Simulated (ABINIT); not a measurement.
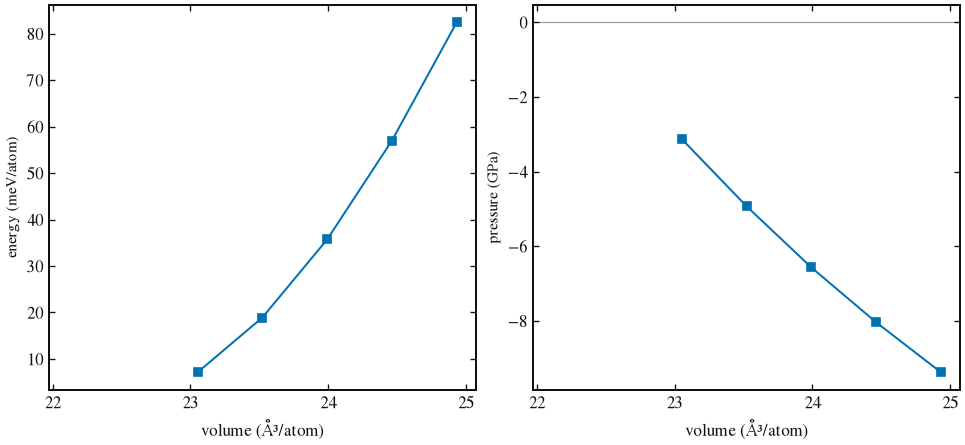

The figure shows the energy and pressure against volume for Hf, space group Im-3m (No. 229).

Structure:
```cif
data_structure
_symmetry_space_group_name_H-M 'P 1'
_symmetry_Int_Tables_number 1
_cell_length_a 3.1264
_cell_length_b 3.1264
_cell_length_c 3.1264
_cell_angle_alpha 109.471
_cell_angle_beta 109.471
_cell_angle_gamma 109.471
_cell_volume 23.52
loop_
_atom_site_label
_atom_site_type_symbol
_atom_site_fract_x
_atom_site_fract_y
_atom_site_fract_z
_atom_site_occupancy
Hf1 Hf 0.00000 0.00000 0.00000 1
```

Calculation (ABINIT 10.8.3): plane-wave DFT, no spin polarisation; energies at scaled volumes of the given cell, shape and fractions fixed, counted from the fit's minimum, third-order Birch-Murnaghan fit. Level: PBE.

| setting | value |
| --- | --- |
| k mesh | 10×10×10 |
| occupations | Fermi–Dirac |
| smearing width | 0.05 eV |
| potentials | JTH PAW PBE v2.0 |
| wave cutoff | 517 eV |
| program settings | ecut fine grid 1034.03 eV |

The points at volume 22.11 Å³/atom and 22.58 Å³/atom are left out of the plot. What values does the calculation give there?

| volume (Å³/atom) | energy (meV/atom) | pressure (GPa) |
| --- | --- | --- |
| 22.11 | 0.72 | 0.98 |
| 22.58 | 0.90 | −1.18 |

Note: pressures at fixed basis lie under the slope of the energies.

Time and hardware: the PBE equation of state behind this took 44 s of wall time on one thread of Arm Neoverse V1. Launch command: `abinit run.abi > log 2>&1`. The host was shared with other jobs.
